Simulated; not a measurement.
## Run report: HfN, single-point calculation

System: HfN (I-4m2, 2 atoms in the cell).
Method: DFT PBE, scalar-relativistic, plane waves, PAW, no spin polarisation.

The structure derives from a Materials Project entry. It belongs to a series of runs on one base structure; here: strain +0.000 along x and y, +0.025 along z, atoms carried along.

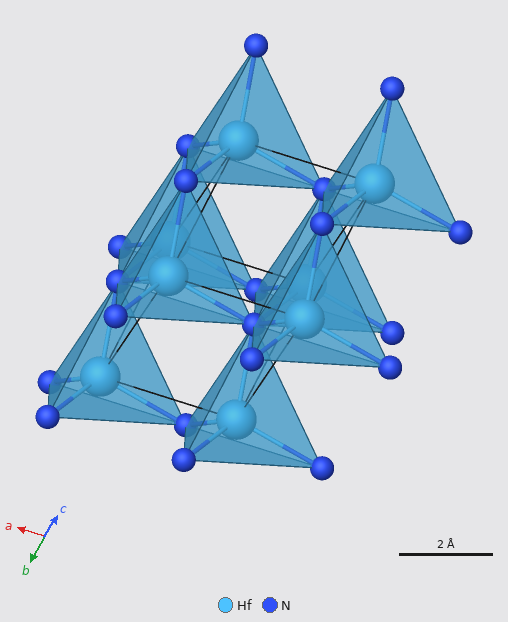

**Figure 1.** The structure as given in the input (polyhedral view of the reduced cell, seen at an oblique angle; polyhedra are completed across the faces of the cell).

### Input
```yaml
crystal:
  lattice:
    - [0.0, 2.454822, 2.51619255]
    - [2.454822, 0.0, 2.51619255]
    - [2.454822, 2.454822, 0.0]
  atoms:
    - { symbol: Hf, position: [0.0, 0.0, 0.0] }
    - { symbol: "N", position: [0.75, 0.75, 0.75] }
basis:
  ecutwfc: 420
kpoints:
  mp_grid: { grid: [16, 16, 16] }
hamiltonian:
  xc: pbe
scf:
  occupations: { method: gaussian, width: 0.15 }
output:
  forces: true
  stress: true
  eigenvalues: true
  write_density: true
  write_potential: true
  elf: true
  volumetric_format: npy
```

Hardware: 1 thread of Intel Xeon @ 2.70GHz, 189 GiB of memory available, shared host.

Launched with:
```bash
dft run input.yaml --threads 1 --pin off --max-ram 2560MiB --backend cpu --events-out ev --progress --plain --runs-dir out
```

### Output
```
Engine: dft, x86_64-unknown-linux-gnu
Pseudopotentials: kind: paw
Pseudopotential: Hf, paw, valence charge 26, recommended cutoff 420 eV (normal), Hf.paw
Pseudopotential: N, paw, valence charge 5, recommended cutoff 420 eV (normal), N.paw
Functional definition: PBE
  parameter kappa = 0.804
  parameter beta = 0.06672455060314922
  exchange = pbe_x(kappa = kappa, mu = beta*pi^2/3)
  correlation = pbe_c(beta = beta)
Crystal: 2 atoms, lattice volume = 30.326 Å³
Basis set: ecut = 420 eV, 593 PW (Γ), exchange–correlation on 48×48×48 points (8 copies of the dense FFT grid, shifted against one another)
Bands: 20, of which v1, the nominal top of the filled ones, is band 16 counted from 1 (15 counted from 0)
Symmetry: 8 space group operations
Space group: I-4m2 (ITA 119), of the structure as read, at distance tolerance 3.1e-5 Å
k-points: 349 of 4096 (time reversal used)
Non-local potential: Hf, projectors of the file, l = 0: 3, l = 1: 2, l = 2: 2, l = 3: 3
Non-local potential: N, projectors of the file, l = 0: 2, l = 1: 2, l = 2: 1
PAW form: soft (Blöchl's): semilocal exchange-correlation on the pseudo side does not see the compensation charge
PAW one-centre angular grid: Hf, 590 points (default); XC on 64 Gauss nodes
PAW one-centre angular grid: N, 110 points (default); XC on 64 Gauss nodes
Initial density: superposition of atomic densities (neutral atoms: chi_scale 0, normalization atom), corrected by the library's trained network
Initial wavefunctions: pseudopotential atomic-orbital guess
Functional: x = pbe(κ = 0.804, μ = 0.2195149727645171), c = pbe(β = 0.06672455060314922)
SCF iter   1: F=—  HF=-16108.185450 eV  |F-HF|=—  |Δ(HF+E_count)|=         —  Δρ=6.87e-3  dr2=1.47e-2  ethr=1.77e-3  ⟨swp⟩=4.2  Hψ=26783  notcnv=0
preconditioner: auto → Kerker (q_TF=auto, 2.738 Å⁻¹)  [metal: Δε(μ)=0.020 eV  Ē_g=18.273 eV  σ=0.150 eV  W_gap=0.07  n_scr=14 (ndim 8)  ℏωp=36.3 eV  f_vac=0.007  D(μ)=0.67/eV (n_scr^D=0)]
SCF iter   2: F=—  HF=-16108.182979 eV  |F-HF|=—  |Δ(HF+E_count)|=   2.47e-3  Δρ=2.19e-3  dr2=1.06e-3  ethr=4.76e-5  ⟨swp⟩=1.4  Hψ=9934  notcnv=0
SCF iter   3: F=—  HF=-16108.183254 eV  |F-HF|=—  |Δ(HF+E_count)|=   2.75e-4  Δρ=1.18e-3  dr2=3.43e-4  ethr=3.43e-6  ⟨swp⟩=2.1  Hψ=8046  notcnv=0
SCF iter   4: F=—  HF=-16108.183461 eV  |F-HF|=—  |Δ(HF+E_count)|=   2.07e-4  Δρ=4.34e-4  dr2=6.17e-5  ethr=1.11e-6  ⟨swp⟩=2.0  Hψ=12288  notcnv=0
SCF iter   5: F=—  HF=-16108.183435 eV  |F-HF|=—  |Δ(HF+E_count)|=   2.55e-5  Δρ=2.31e-4  dr2=1.71e-5  ethr=1.99e-7  ⟨swp⟩=2.0  Hψ=11649  notcnv=0
SCF iter   6: F=—  HF=-16108.183440 eV  |F-HF|=—  |Δ(HF+E_count)|=   4.44e-6  Δρ=6.04e-5  dr2=1.40e-6  ethr=5.52e-8  ⟨swp⟩=2.0  Hψ=10491  notcnv=0
SCF iter   7: F=-16108.183440 eV  HF=-16108.183440 eV  |F-HF|=4.90e-8  |Δ(HF+E_count)|=   6.75e-8  Δρ=1.62e-5  dr2=6.80e-8  ethr=3.23e-10  ⟨swp⟩=7.6  Hψ=48985  notcnv=0
SCF 1 converged in 7 iterations: F = -16108.183440 eV  dr2 = 6.80e-8
  greatest PAW one-centre occupation: 0.998 electrons in one spin orbital (limit 2), on the Hf atom at site 0 (counted from 0), in its partial waves of l = 0
```

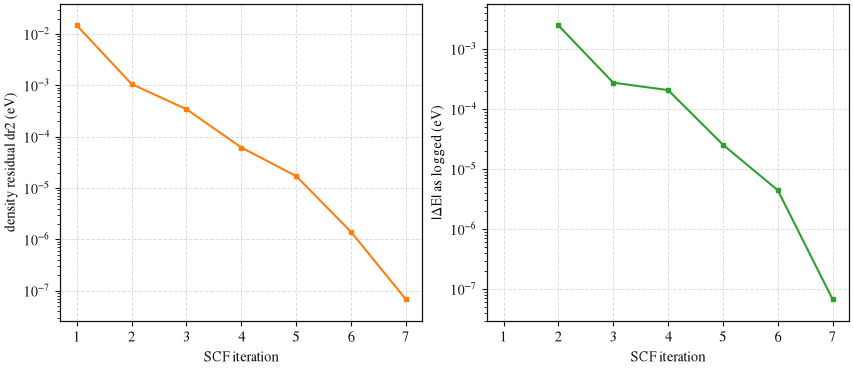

**Figure 2.** Convergence of the self-consistent field: density residual dr2 and size of the energy change against the SCF iteration. The residual falls at every step.

```
SCF converged after 7 iterations
Free energy (F): -16108.183440 eV
Harris-Foulkes:  -16108.183440 eV  (|F-HF|=4.90e-8)
Internal energy: -16108.175807 eV  (E = F + TS)
E sigma→0 (E₀):  -16108.179624 eV
Entropy (-TS):   -0.007632 eV (-3.816 meV/atom)
Fermi energy:    17.386171 eV
--- Per-component energies (eV) ---
  E_band       = -11.135471
  E_kinetic    = 551.809835
  E_local      = -5711.901870  (includes V_loc(G=0)·N_el)
  E_nonlocal   = -1198.228419
  E_hartree    = 2642.265731
  E_xc         = -359.601241
  E_vxc        = -341.910379  (∫ρ·V_xc dr)
  E_paw        = -7054.537639  (= ΣΔE_a)
  E_vpaw       = 1404.578063  (= ΣTr[D̂ρ^β])
  E_aug_tail   = 0.000094  (compensation charges beyond the density's cutoff)
  E_ewald      = -4977.982298
  E_smearing   = -0.007632  (= −TS)
  E_closure    = 0.000000  (closes the sum)
  Σ components = -16108.183440   (vs F -16108.183440, Δ=0.00e0)
--- Forces (eV/Å), atoms counted from 1 ---
  atom   1  Hf    -0.00000000     0.00000000     0.00000000
  atom   2  N      0.00000000     0.00000000    -0.00000000
  max |Σ_I F_I| component: 5.55e-17 eV/Å
--- Stress (GPa, compression-positive) ---
       -2.544231       0.000000       0.000000
        0.000000      -2.544231       0.000000
       -0.000000       0.000000      -6.372464
  P = ⅓ Tr σ = -3.8203 GPa (-38.203 kbar)
--- Band table (eV; the first three rows and the last of 349) ---
  k-point 0: bands = ["-45.2449", "-13.8151", "-13.8151", "-13.8106", "1.1943", "4.8080", "4.8080", "4.8080", "4.8708", "4.8724", "4.8724", "4.9529", "11.9821", "12.0505", "12.0505", "16.6229", "19.3995", "19.6976", "23.5266", "23.9107"]
  k-point 1: bands = ["-45.2442", "-13.8310", "-13.8170", "-13.8141", "1.2378", "4.8080", "4.8088", "4.8090", "4.8697", "4.8709", "4.8721", "4.9545", "11.9244", "12.0411", "12.0799", "16.8384", "19.3399", "19.6254", "23.5364", "23.8874"]
  k-point 2: bands = ["-45.2423", "-13.8789", "-13.8226", "-13.8212", "1.3602", "4.8087", "4.8112", "4.8115", "4.8658", "4.8668", "4.8721", "4.9584", "11.7161", "12.1096", "12.1615", "17.3977", "19.2089", "19.4601", "23.3609", "23.9917"]
  k-point 348: bands = ["-45.2221", "-14.2327", "-13.9497", "-13.9497", "2.6211", "4.8327", "4.8327", "4.8341", "4.8382", "4.8418", "4.8418", "4.9151", "10.5806", "13.8332", "13.8332", "16.1406", "19.4443", "21.2834", "21.8721", "21.8721"]
```

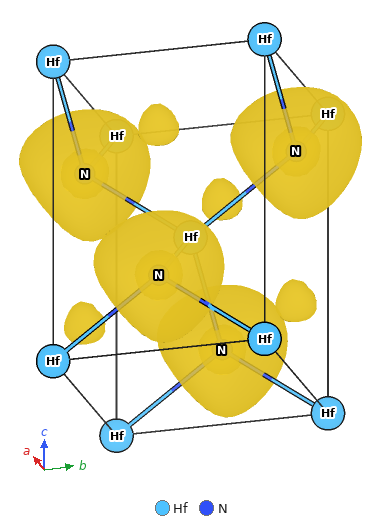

**Figure 3.** Isosurface of the electron localisation function at 0.6 (yellow), seen at an oblique angle. Core shells and regions of very low density are left out. Sticks mark near contacts. The outline is the cell set on symmetry axes. Values along the shortest contacts: Hf–N (2.14 Å): the ELF peaks at about 0.80 in the valence shell of N, 0.6 Å from its nucleus, and drops to about 0.20 between the two atoms (a polar contact without a shared pair, in a metal). In a PAW calculation such maps are meaningful between the atoms, not at the nuclei.

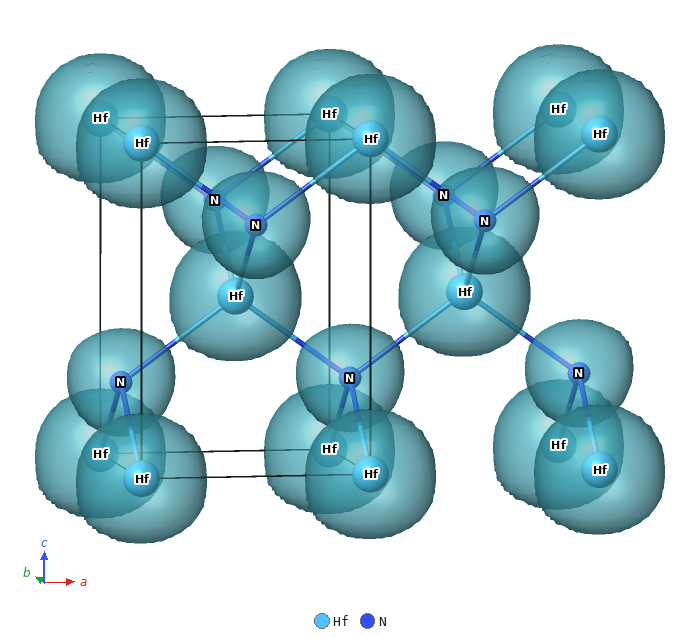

**Figure 4.** Isosurface of the valence electron density at 0.8 e/Å³ (cyan), seen slightly off an axis. Sticks mark near contacts. The outline is the cell set on symmetry axes. At this value the density breaks into separate islands; it holds about 80 % of the electrons treated as valence (semicore included). It is pinched off along the Hf–N (2.14 Å) contacts. On the grid the lowest density along these lines, outside the cores, is 0.67 e/Å³ (Hf–N, 2.14 Å).

### Results in brief

| quantity | value |
| --- | --- |
| outcome | converged |
| space group (tolerance 0.01 Å) | I-4m2 (119) |
| electrons treated | 31 |
| free energy | −16108.1834 eV |
| Fermi energy | 17.386 eV |
| gap on the k-point mesh | none (metallic) |
| pressure | −3.82 GPa |
| largest force (length of the vector) | under 0.001 eV/Å |
| wall time | 39 s |
| peak memory | 0.5 GiB |

### Notes

Spin–orbit coupling is left out, which matters for Hf. The cell holds an odd number of electrons but the run has no spin polarisation, so it comes out as a metal.
